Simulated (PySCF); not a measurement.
**2-propynal: electronic excitations at several levels of theory**

Aim: compute the electronic excitations of 2-propynal (`C#CC=O`) at several levels, and see how far they spread and what each costs.

The runs use PySCF 2.14.0, with density-fitted response routines of our own; the level of theory stands in each step. All values are computed, except where a source is named. Atoms are numbered from 0 throughout.

**The experiment to reproduce.**

NIST CCCBDB Release 22 (SRD 101), experimental dipoles reports, for the gas: dipole moment 2.78 D.

Loos, Lipparini, Boggio-Pasqua, Scemama, Jacquemin (2019), arXiv:1912.04173, literature columns reports, for the gas: excitation to 3A''(n->pi*) 2.99 eV; excitation to 1A''(n->pi*) 3.24 eV.

How close the calculation comes is told below.

## Step 1: Starting geometry

6 atoms, charge 0, multiplicity 1; geometry from: MMFF94s. The atoms were then displaced at random by about 0.03 Å, so the start is not that level's minimum.

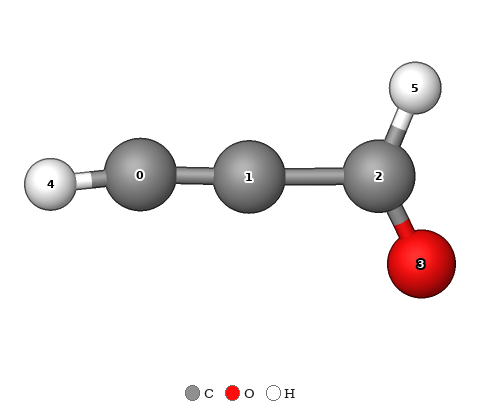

The starting geometry (carbon grey, oxygen red, hydrogen white), atoms numbered.

## Step 2: Geometry optimisation at PBE0-D3(BJ)/def2-SVP

What the job is given:

```
{"job": {"xc": "PBE0", "basis": "def2-SVP", "d3": "d3bj", "grid": 1, "shake": 0.03, "kind": "geom"}, "charge": 0, "multiplicity": 1}
C      1.273690     0.795520     0.467400
C      0.242860     0.169680     0.201030
C     -0.944110    -0.650180    -0.116470
O     -1.309010    -0.608990    -1.204660
H      2.048590     1.467630     0.631410
H     -1.248900    -1.269680     0.725040
```

Command:

```console
> OMP_NUM_THREADS=1 python probes_run.py task.json out
```

The driver reads the jobs from task.json and runs them one after another.

What it wrote:

```text
step   0  E = -190.27022731  max force = 0.100023
step   1  E = -190.27360008  max force = 0.116167
step   2  E = -190.28178656  max force = 0.042594
step   3  E = -190.28142957  max force = 0.021742
step   4  E = -190.28313821  max force = 0.013813
step   5  E = -190.28374178  max force = 0.008182
step   6  E = -190.28428057  max force = 0.004322
step   7  E = -190.28438027  max force = 0.002851
step   8  E = -190.28444257  max force = 0.001381
step   9  E = -190.28445388  max force = 0.000477
step  10  E = -190.28445569  max force = 0.000326
optimisation converged
```

Wall time 9.6 s (1 thread of Arm Neoverse V2, shared host); peak memory 0.28 GiB.

Along the way: (the energy doesn't fall at every step)

```
step  energy from step 0 (eV)  largest force component (eV/Å)
   0                   0.0000                          5.1434
   1                  -0.0918                          5.9735
   2                  -0.3145                          2.1903
   3                  -0.3048                          1.1180
   4                  -0.3513                          0.7103
   5                  -0.3677                          0.4207
   6                  -0.3824                          0.2222
   7                  -0.3851                          0.1466
   8                  -0.3868                          0.0710
   9                  -0.3871                          0.0245
  10                  -0.3872                          0.0168
```

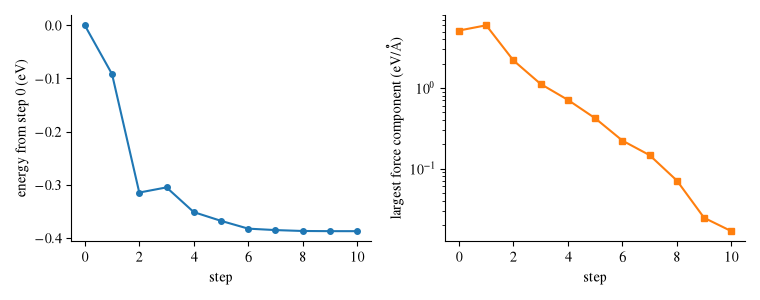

Energy and largest force along the relaxation.

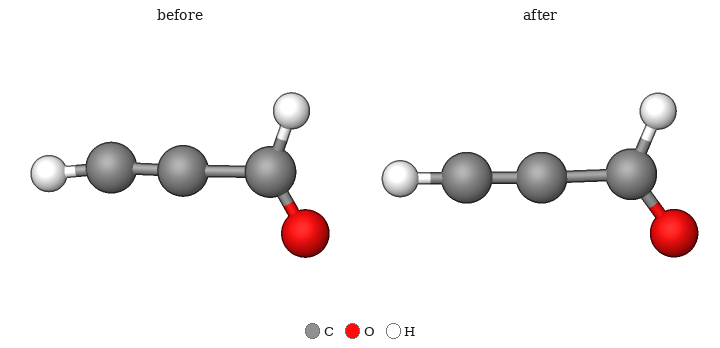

The geometry before (left) and after (right).

Distances of close pairs at the start and the end, largest changes first:

```csv
bond,before (Å),after (Å),change (Å)
C2–O3,1.148,1.204,+0.055
C0–H4,1.039,1.076,+0.037
C2–H5,1.088,1.117,+0.029
C1–C2,1.477,1.451,-0.026
C0–C1,1.235,1.213,-0.022
```

The final coordinates are the input of the step that follows.

```
                         at the end point                 value
  point group (found at 0.08 Å tolerance)                    Cs
rotational constants (GHz, main isotopes)  68.459, 4.802, 4.487
                        dipole moment (D)                  2.81
```

## Step 3: TDDFT and polarisability: HF/def2-SVPD

What the job is given:

```
{"job": {"kind": "uv", "xc": "HF", "basis": "def2-SVPD", "ip": true}, "charge": 0, "multiplicity": 1}
C      0.793256     1.188648     0.679080
C      0.179173     0.253473     0.211102
C     -0.557570    -0.888153    -0.297619
O     -0.897269    -1.014953    -1.445286
H      1.337979     2.024627     1.081169
H     -0.792447    -1.659662     0.475306
```

Level: TDDFT HF/def2-SVPD, vertical, gas phase, core orbitals frozen in the response.

What it wrote:

```text
final grid: 55576 points
cycle   1  E = -189.2645471697  dE =  7.600e-01  |g| = 7.240e-01  |ddm| = 4.190e+00
cycle   2  E = -189.3351081543  dE = -7.056e-02  |g| = 5.931e-01  |ddm| = 2.190e+00
cycle   3  E = -189.4000874055  dE = -6.498e-02  |g| = 7.078e-02  |ddm| = 8.594e-01
cycle   4  E = -189.4021949042  dE = -2.107e-03  |g| = 2.775e-02  |ddm| = 3.137e-01
cycle   5  E = -189.4025284811  dE = -3.336e-04  |g| = 1.239e-02  |ddm| = 1.298e-01
cycle   6  E = -189.4026011080  dE = -7.263e-05  |g| = 6.089e-03  |ddm| = 3.706e-02
cycle   7  E = -189.4026287972  dE = -2.769e-05  |g| = 2.167e-03  |ddm| = 3.011e-02
cycle   8  E = -189.4026321886  dE = -3.391e-06  |g| = 6.370e-04  |ddm| = 7.698e-03
cycle   9  E = -189.4026326820  dE = -4.934e-07  |g| = 3.050e-04  |ddm| = 1.695e-03
cycle  10  E = -189.4026328428  dE = -1.608e-07  |g| = 1.377e-04  |ddm| = 1.067e-03
cycle  11  E = -189.4026328839  dE = -4.106e-08  |g| = 3.778e-05  |ddm| = 6.728e-04
cycle  12  E = -189.4026328864  dE = -2.559e-09  |g| = 1.147e-05  |ddm| = 2.021e-04
cycle  13  E = -189.4026328865  dE = -8.174e-11  |g| = 4.108e-06  |ddm| = 4.864e-05
converged SCF energy = -189.4026328865

Static polarisability (au): isotropic 36.616, principal 24.407 30.497 54.943

Singlet excitations
state   eV       nm        f      main configurations
  1   4.5213    274.2   0.00049   H-2->L 0.83
  2   5.0161    247.2   0.00000   H-1->L 0.84
  3   5.8695    211.2   0.06358   H->L 0.63, H-1->L+3 0.12, H-1->L+4 0.10
  4   6.4718    191.6   0.00000   H->L+3 0.40, H->L+4 0.32
  5   8.8354    140.3   0.62045   H-1->L+1 0.21, H-3->L 0.20, H->L 0.19
  6   8.9420    138.7   0.09336   H-1->L+1 0.65, H-1->L+3 0.13
  7   8.9519    138.5   0.08677   H->L+1 0.84, H->L+3 0.09
  8   9.6633    128.3   0.00079   H-4->L 0.66, H-1->L+7 0.15
  9   9.7019    127.8   0.03773   H-2->L+1 0.38, H-2->L+2 0.37, H-2->L+3 0.09
 10   9.9111    125.1   0.01434   H-1->L+2 0.52, H-1->L+3 0.21, H-1->L+4 0.11

Triplet excitations (Tamm-Dancoff, eV): 3.7355 3.9244 4.7313 5.0133
Vertical ionisation energy (delta-SCF) = 9.3272 eV
```

It took 2.9 s on 1 thread of Arm Neoverse V2, shared host; peak memory 0.32 GiB.

The orbitals next to the gap, with their largest atomic shares:

```
orbital      eV                      atoms
 HOMO−3  -15.52   O3 54 %, C2 31 %, C1 9 %
 HOMO−2  -12.72  O3 65 %, C2 18 %, H5 10 %
 HOMO−1  -11.81   C0 45 %, C1 43 %, C2 5 %
   HOMO  -11.67  C1 40 %, C0 38 %, O3 12 %
   LUMO    1.71  C2 26 %, O3 23 %, C1 20 %
 LUMO+1    2.37  C0 43 %, C2 18 %, C1 16 %
 LUMO+2    3.06  C2 24 %, C0 22 %, H4 21 %
```

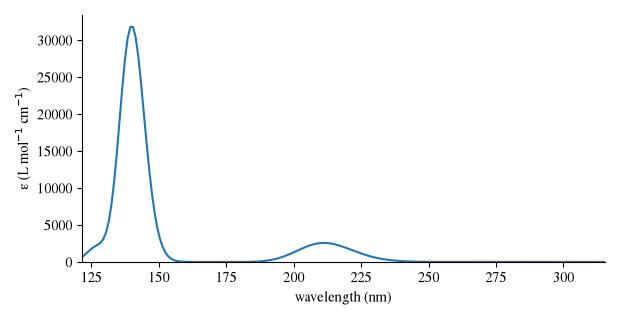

Absorption spectrum: each of the 10 states is a Gaussian band of 0.4 eV half-width at 1/e. Beyond the last state computed it falls off for lack of states.

Further results of this job:

```
           property  computed  measured
  dipole moment (D)      3.32      2.78
polarisability (Å³)      5.43         –
 HOMO–LUMO gap (eV)     13.38         –
      −ε(HOMO) (eV)     11.67         –
```

Measured: gas; NIST CCCBDB Release 22 (SRD 101), experimental dipoles.

Measured excitation energies, for comparison:

```csv
state,eV,kind
3A''(n->pi*),2.99,0-0 transition
1A''(n->pi*),3.24,0-0 transition
```

Sources: gas; Loos, Lipparini, Boggio-Pasqua, Scemama, Jacquemin (2019), arXiv:1912.04173, literature columns.

## Step 4: Excited states and response: LDA/def2-SVPD

The job, as its differences from that of step 3:

```diff
@@ -1,2 +1,2 @@
-{"job": {"kind": "uv", "xc": "HF", "basis": "def2-SVPD", "ip": true}, "charge": 0, "multiplicity": 1}
+{"job": {"kind": "uv", "xc": "LDA", "basis": "def2-SVPD", "ip": true}, "charge": 0, "multiplicity": 1}
 C      0.793256     1.188648     0.679080
```

Method: TDDFT LDA/def2-SVPD, vertical, gas phase, core orbitals frozen in the response.

What it wrote:

```text
coarse grid: 5584 points
cycle   1  E = -188.7397809452  dE =  5.210e-01  |g| = 7.699e-01  |ddm| = 7.211e+00
cycle   2  E = -187.6526345078  dE =  1.087e+00  |g| = 2.292e+00  |ddm| = 5.194e+00
cycle   3  E = -188.8339664085  dE = -1.181e+00  |g| = 3.259e-01  |ddm| = 4.316e+00
cycle   4  E = -188.8496581104  dE = -1.569e-02  |g| = 2.434e-01  |ddm| = 7.360e-01
cycle   5  E = -188.8595324503  dE = -9.874e-03  |g| = 1.648e-01  |ddm| = 3.410e-01
cycle   6  E = -188.8663432273  dE = -6.811e-03  |g| = 1.933e-02  |ddm| = 1.699e-01
cycle   7  E = -188.8664330121  dE = -8.978e-05  |g| = 5.015e-03  |ddm| = 3.336e-02
cycle   8  E = -188.8664398266  dE = -6.814e-06  |g| = 8.701e-04  |ddm| = 8.044e-03
final grid: 55576 points
cycle   9  E = -188.9186261479  dE = -1.729e-05  |g| = 1.530e-03  |ddm| = 6.456e-02
cycle  10  E = -188.9186261168  dE =  3.111e-08  |g| = 1.605e-03  |ddm| = 7.231e-03
cycle  11  E = -188.9186266963  dE = -5.795e-07  |g| = 7.248e-04  |ddm| = 2.695e-03
cycle  12  E = -188.9186267788  dE = -8.254e-08  |g| = 3.978e-04  |ddm| = 9.789e-04
cycle  13  E = -188.9186268161  dE = -3.723e-08  |g| = 9.217e-05  |ddm| = 4.681e-04
cycle  14  E = -188.9186268177  dE = -1.673e-09  |g| = 4.816e-05  |ddm| = 1.307e-04
cycle  15  E = -188.9186268182  dE = -4.800e-10  |g| = 1.316e-05  |ddm| = 5.798e-05
converged SCF energy = -188.9186268182

Static polarisability (au): isotropic 39.829, principal 25.299 33.212 60.974

Singlet excitations
state   eV       nm        f      main configurations
  1   3.3625    368.7   0.00017   H->L 1.00
  2   4.4248    280.2   0.00000   H-1->L 1.00
  3   5.5220    224.5   0.08421   H-2->L 0.60, H->L+1 0.32
  4   5.7084    217.2   0.04964   H->L+1 0.67, H-2->L 0.26
  5   6.9312    178.9   0.01091   H->L+2 1.00
  6   7.0537    175.8   0.00006   H-2->L+1 0.99
  7   7.3378    169.0   0.00128   H->L+3 0.99
  8   7.5217    164.8   0.01194   H->L+4 0.98
  9   7.9750    155.5   0.19003   H-1->L+1 0.41, H-1->L+2 0.33, H-2->L+3 0.16
 10   8.1114    152.9   0.03390   H->L+5 0.97

Triplet excitations (Tamm-Dancoff, eV): 2.8565 4.0221 4.1995 5.4006
Vertical ionisation energy (delta-SCF) = 10.8025 eV
Vertical electron affinity (delta-SCF) = 0.2633 eV
```

Run time: 8.4 s. Hardware: 1 thread of Arm Neoverse V2, shared host; peak memory 0.32 GiB.

Key values: HOMO -6.67 eV, LUMO -3.57 eV; lowest singlet 3.36 eV.

## Step 5: Excited states and response: PBE/def2-SVPD

The job, as its differences from that of step 4:

```diff
@@ -1,2 +1,2 @@
-{"job": {"kind": "uv", "xc": "LDA", "basis": "def2-SVPD", "ip": true}, "charge": 0, "multiplicity": 1}
+{"job": {"kind": "uv", "xc": "PBE", "basis": "def2-SVPD", "ip": true}, "charge": 0, "multiplicity": 1}
 C      0.793256     1.188648     0.679080
```

Level: TDDFT PBE/def2-SVPD, vertical, gas phase, core orbitals frozen in the response.

What it wrote:

```text
coarse grid: 5584 points
cycle   1  E = -190.1196816160  dE =  5.376e-01  |g| = 7.749e-01  |ddm| = 6.691e+00
cycle   2  E = -189.0410498414  dE =  1.079e+00  |g| = 2.286e+00  |ddm| = 5.621e+00
cycle   3  E = -190.2157998315  dE = -1.175e+00  |g| = 3.211e-01  |ddm| = 4.876e+00
cycle   4  E = -190.2314634052  dE = -1.566e-02  |g| = 2.368e-01  |ddm| = 7.003e-01
cycle   5  E = -190.2406139887  dE = -9.151e-03  |g| = 1.628e-01  |ddm| = 3.598e-01
cycle   6  E = -190.2472988005  dE = -6.685e-03  |g| = 1.895e-02  |ddm| = 1.770e-01
cycle   7  E = -190.2473856388  dE = -8.684e-05  |g| = 4.877e-03  |ddm| = 3.062e-02
cycle   8  E = -190.2473921296  dE = -6.491e-06  |g| = 8.562e-04  |ddm| = 7.179e-03
final grid: 55576 points
cycle   9  E = -190.2948937379  dE =  2.236e-05  |g| = 1.574e-02  |ddm| = 1.025e-01
cycle  10  E = -190.2944346824  dE =  4.591e-04  |g| = 4.920e-02  |ddm| = 5.525e-02
cycle  11  E = -190.2949426030  dE = -5.079e-04  |g| = 3.299e-03  |ddm| = 4.395e-02
cycle  12  E = -190.2949449023  dE = -2.299e-06  |g| = 1.733e-03  |ddm| = 4.874e-03
cycle  13  E = -190.2949456311  dE = -7.288e-07  |g| = 3.397e-04  |ddm| = 1.912e-03
cycle  14  E = -190.2949456658  dE = -3.471e-08  |g| = 3.733e-05  |ddm| = 4.527e-04
cycle  15  E = -190.2949456662  dE = -3.978e-10  |g| = 1.288e-05  |ddm| = 6.902e-05
converged SCF energy = -190.2949456662

Static polarisability (au): isotropic 39.620, principal 25.015 32.992 60.852

Singlet excitations
state   eV       nm        f      main configurations
  1   3.4656    357.8   0.00015   H->L 1.00
  2   4.4594    278.0   0.00000   H-1->L 1.00
  3   5.5306    224.2   0.10285   H-2->L 0.73, H->L+1 0.15, H-1->L+1 0.09
  4   5.8011    213.7   0.02691   H->L+1 0.83, H-2->L 0.11
  5   6.8302    181.5   0.00937   H->L+2 1.00
  6   7.0356    176.2   0.00011   H-2->L+1 1.00
  7   7.4131    167.3   0.01340   H->L+4 0.99
  8   7.4516    166.4   0.00111   H->L+3 0.99
  9   7.8601    157.7   0.15468   H-1->L+2 0.49, H-1->L+1 0.34, H-2->L+3 0.10
 10   8.0292    154.4   0.02395   H->L+5 0.95

Triplet excitations (Tamm-Dancoff, eV): 2.8847 3.8939 4.1545 5.4649
Vertical ionisation energy (delta-SCF) = 10.5565 eV
Vertical electron affinity (delta-SCF) = 0.0740 eV
```

Run time: 18 s. Hardware: 1 thread of Arm Neoverse V2, shared host; peak memory 0.37 GiB.

In short: HOMO -6.55 eV, LUMO -3.32 eV; lowest singlet 3.47 eV.

## Step 6: TDDFT and polarisability: B3LYP/def2-SVPD

The job, as its differences from that of step 5:

```diff
@@ -1,2 +1,2 @@
-{"job": {"kind": "uv", "xc": "PBE", "basis": "def2-SVPD", "ip": true}, "charge": 0, "multiplicity": 1}
+{"job": {"kind": "uv", "xc": "B3LYP", "basis": "def2-SVPD", "ip": true}, "charge": 0, "multiplicity": 1}
 C      0.793256     1.188648     0.679080
```

Level: TDDFT B3LYP/def2-SVPD, vertical, gas phase, core orbitals frozen in the response.

What it wrote:

```text
coarse grid: 5584 points
cycle   1  E = -190.3513372630  dE =  5.794e-01  |g| = 7.710e-01  |ddm| = 6.863e+00
cycle   2  E = -189.7788384662  dE =  5.725e-01  |g| = 1.819e+00  |ddm| = 3.784e+00
cycle   3  E = -190.4708330634  dE = -6.920e-01  |g| = 1.446e-01  |ddm| = 2.702e+00
cycle   4  E = -190.4751090621  dE = -4.276e-03  |g| = 8.174e-02  |ddm| = 3.270e-01
cycle   5  E = -190.4765166981  dE = -1.408e-03  |g| = 4.086e-02  |ddm| = 1.309e-01
cycle   6  E = -190.4769331090  dE = -4.164e-04  |g| = 9.132e-03  |ddm| = 4.947e-02
cycle   7  E = -190.4769528206  dE = -1.971e-05  |g| = 1.997e-03  |ddm| = 1.199e-02
cycle   8  E = -190.4769536996  dE = -8.790e-07  |g| = 4.884e-04  |ddm| = 3.025e-03
final grid: 55576 points
cycle   9  E = -190.5199676169  dE = -1.151e-05  |g| = 3.594e-03  |ddm| = 6.555e-02
cycle  10  E = -190.5199580948  dE =  9.522e-06  |g| = 7.779e-03  |ddm| = 1.064e-02
cycle  11  E = -190.5199703254  dE = -1.223e-05  |g| = 6.738e-04  |ddm| = 7.215e-03
cycle  12  E = -190.5199704352  dE = -1.098e-07  |g| = 7.638e-05  |ddm| = 1.026e-03
cycle  13  E = -190.5199704342  dE =  9.775e-10  |g| = 9.581e-05  |ddm| = 2.173e-04
cycle  14  E = -190.5199704365  dE = -2.328e-09  |g| = 1.390e-05  |ddm| = 1.062e-04
cycle  15  E = -190.5199704366  dE = -5.446e-11  |g| = 3.705e-06  |ddm| = 1.984e-05
converged SCF energy = -190.5199704366

Static polarisability (au): isotropic 38.775, principal 24.853 32.235 59.236

Singlet excitations
state   eV       nm        f      main configurations
  1   3.7521    330.4   0.00023   H->L 0.99
  2   4.7089    263.3   0.00000   H-1->L 0.99
  3   5.6744    218.5   0.11404   H-2->L 0.81, H-1->L+1 0.14
  4   6.7794    182.9   0.00391   H->L+1 0.97
  5   6.9186    179.2   0.00005   H-2->L+1 0.95
  6   7.6997    161.0   0.01370   H->L+2 0.92
  7   8.0891    153.3   0.21332   H-1->L+1 0.46, H-1->L+2 0.33, H-2->L+4 0.10
  8   8.3156    149.1   0.04205   H-2->L+2 0.93
  9   8.3633    148.2   0.17312   H-1->L+2 0.61, H-2->L+4 0.17, H-1->L+1 0.11
 10   8.4073    147.5   0.05281   H->L+3 0.82

Triplet excitations (Tamm-Dancoff, eV): 3.1669 3.9753 4.3990 5.6376
Vertical ionisation energy (delta-SCF) = 10.6958 eV
Vertical electron affinity (delta-SCF) = 0.1135 eV
```

Wall time 18 s (1 thread of Arm Neoverse V2, shared host); peak memory 0.42 GiB.

This run: HOMO -8.02 eV, LUMO -2.53 eV; lowest singlet 3.75 eV.

## Step 7: TDDFT and polarisability: PBE0/def2-SVPD

The job, as its differences from that of step 6:

```diff
@@ -1,2 +1,2 @@
-{"job": {"kind": "uv", "xc": "B3LYP", "basis": "def2-SVPD", "ip": true}, "charge": 0, "multiplicity": 1}
+{"job": {"kind": "uv", "xc": "PBE0", "basis": "def2-SVPD", "ip": true}, "charge": 0, "multiplicity": 1}
 C      0.793256     1.188648     0.679080
```

Method: TDDFT PBE0/def2-SVPD, vertical, gas phase, core orbitals frozen in the response.

What it wrote:

```text
coarse grid: 5584 points
cycle   1  E = -190.1445455831  dE =  5.812e-01  |g| = 7.253e-01  |ddm| = 5.580e+00
cycle   2  E = -189.7263061735  dE =  4.182e-01  |g| = 1.602e+00  |ddm| = 3.250e+00
cycle   3  E = -190.2537565908  dE = -5.275e-01  |g| = 1.142e-01  |ddm| = 2.148e+00
cycle   4  E = -190.2566179822  dE = -2.861e-03  |g| = 5.792e-02  |ddm| = 2.471e-01
cycle   5  E = -190.2574212285  dE = -8.032e-04  |g| = 1.937e-02  |ddm| = 9.288e-02
cycle   6  E = -190.2575007547  dE = -7.953e-05  |g| = 8.698e-03  |ddm| = 2.994e-02
cycle   7  E = -190.2575191197  dE = -1.836e-05  |g| = 1.571e-03  |ddm| = 9.837e-03
cycle   8  E = -190.2575196406  dE = -5.209e-07  |g| = 4.087e-04  |ddm| = 2.621e-03
final grid: 55576 points
cycle   9  E = -190.2927127690  dE =  3.867e-07  |g| = 9.274e-03  |ddm| = 6.930e-02
cycle  10  E = -190.2926532606  dE =  5.951e-05  |g| = 1.963e-02  |ddm| = 2.606e-02
cycle  11  E = -190.2927300308  dE = -7.677e-05  |g| = 7.109e-04  |ddm| = 1.802e-02
cycle  12  E = -190.2927301627  dE = -1.319e-07  |g| = 7.378e-05  |ddm| = 1.226e-03
cycle  13  E = -190.2927301638  dE = -1.115e-09  |g| = 3.343e-05  |ddm| = 2.590e-04
cycle  14  E = -190.2927301640  dE = -1.682e-10  |g| = 2.089e-05  |ddm| = 5.223e-05
converged SCF energy = -190.2927301640

Static polarisability (au): isotropic 38.236, principal 24.590 31.729 58.390

Singlet excitations
state   eV       nm        f      main configurations
  1   3.7790    328.1   0.00024   H->L 0.98
  2   4.8048    258.0   0.00000   H-1->L 0.99
  3   5.7901    214.1   0.11678   H-2->L 0.81, H-1->L+1 0.15
  4   7.0040    177.0   0.00008   H-2->L+1 0.93
  5   7.0060    177.0   0.00302   H->L+1 0.95
  6   8.0263    154.5   0.01560   H->L+2 0.89, H->L+3 0.10
  7   8.3212    149.0   0.30365   H-1->L+1 0.53, H-1->L+2 0.20, H-2->L+4 0.14
  8   8.5915    144.3   0.11384   H-1->L+2 0.50, H-2->L+2 0.29, H-2->L+4 0.08
  9   8.5929    144.3   0.07871   H-2->L+2 0.62, H-1->L+2 0.23
 10   8.7344    141.9   0.00879   H->L+4 0.75, H-4->L 0.14

Triplet excitations (Tamm-Dancoff, eV): 3.1429 3.9510 4.4355 5.5640
Vertical ionisation energy (delta-SCF) = 10.6231 eV
Vertical electron affinity (delta-SCF) = 0.1002 eV
```

It took 17 s on 1 thread of Arm Neoverse V2, shared host; peak memory 0.42 GiB.

Key values: HOMO -8.29 eV, LUMO -2.29 eV; lowest singlet 3.78 eV.

## Step 8: Ultraviolet spectrum: BHandHLYP/def2-SVPD

The job, as its differences from that of step 7:

```diff
@@ -1,2 +1,2 @@
-{"job": {"kind": "uv", "xc": "PBE0", "basis": "def2-SVPD", "ip": true}, "charge": 0, "multiplicity": 1}
+{"job": {"kind": "uv", "xc": "BHandHLYP", "basis": "def2-SVPD", "ip": true}, "charge": 0, "multiplicity": 1}
 C      0.793256     1.188648     0.679080
```

Level: TDDFT BHandHLYP/def2-SVPD, vertical, gas phase, core orbitals frozen in the response.

What it wrote:

```text
coarse grid: 5584 points
cycle   1  E = -190.2543468168  dE =  6.406e-01  |g| = 7.289e-01  |ddm| = 5.549e+00
cycle   2  E = -190.0913331556  dE =  1.630e-01  |g| = 1.205e+00  |ddm| = 2.773e+00
cycle   3  E = -190.3726529383  dE = -2.813e-01  |g| = 6.264e-02  |ddm| = 1.541e+00
cycle   4  E = -190.3735083608  dE = -8.554e-04  |g| = 3.961e-02  |ddm| = 1.824e-01
cycle   5  E = -190.3738772952  dE = -3.689e-04  |g| = 1.182e-02  |ddm| = 8.775e-02
cycle   6  E = -190.3739064032  dE = -2.911e-05  |g| = 5.805e-03  |ddm| = 1.983e-02
cycle   7  E = -190.3739164422  dE = -1.004e-05  |g| = 1.295e-03  |ddm| = 1.418e-02
cycle   8  E = -190.3739170653  dE = -6.230e-07  |g| = 2.516e-04  |ddm| = 3.630e-03
final grid: 55576 points
cycle   9  E = -190.4024238071  dE = -6.460e-06  |g| = 1.235e-03  |ddm| = 4.817e-02
cycle  10  E = -190.4024236938  dE =  1.132e-07  |g| = 1.589e-03  |ddm| = 4.367e-03
cycle  11  E = -190.4024241844  dE = -4.906e-07  |g| = 2.218e-04  |ddm| = 1.648e-03
cycle  12  E = -190.4024241950  dE = -1.060e-08  |g| = 6.057e-05  |ddm| = 4.444e-04
cycle  13  E = -190.4024241958  dE = -8.262e-10  |g| = 3.755e-05  |ddm| = 1.488e-04
cycle  14  E = -190.4024241962  dE = -3.786e-10  |g| = 7.052e-06  |ddm| = 5.245e-05
converged SCF energy = -190.4024241962

Static polarisability (au): isotropic 37.511, principal 24.432 31.134 56.969

Singlet excitations
state   eV       nm        f      main configurations
  1   4.0654    305.0   0.00033   H->L 0.94
  2   4.9709    249.4   0.00000   H-2->L 0.95
  3   5.8399    212.3   0.09453   H-1->L 0.75, H-2->L+2 0.09, H-2->L+1 0.08
  4   6.7859    182.7   0.00001   H-1->L+1 0.44, H-1->L+2 0.41, H-1->L+3 0.09
  5   8.0752    153.5   0.01804   H->L+1 0.68, H->L+2 0.17, H-2->L+1 0.08
  6   8.5088    145.7   0.37876   H-2->L+1 0.62, H-1->L 0.11, H-1->L+5 0.09
  7   8.6670    143.1   0.06168   H-1->L+1 0.49, H-1->L+2 0.47
  8   8.6844    142.8   0.21688   H-2->L+2 0.63, H-1->L+5 0.09
  9   8.9526    138.5   0.01940   H->L+2 0.51, H->L+3 0.31, H->L+1 0.12
 10   9.0960    136.3   0.00118   H-4->L 0.57, H-2->L+5 0.34

Triplet excitations (Tamm-Dancoff, eV): 3.4562 4.0018 4.6341 5.5028
Vertical ionisation energy (delta-SCF) = 10.5353 eV
```

Wall time 16 s (1 thread of Arm Neoverse V2, shared host); peak memory 0.42 GiB.

Key values: HOMO -9.99 eV, LUMO -1.14 eV; lowest singlet 4.07 eV.

(Part 1 of 2 ends here.)
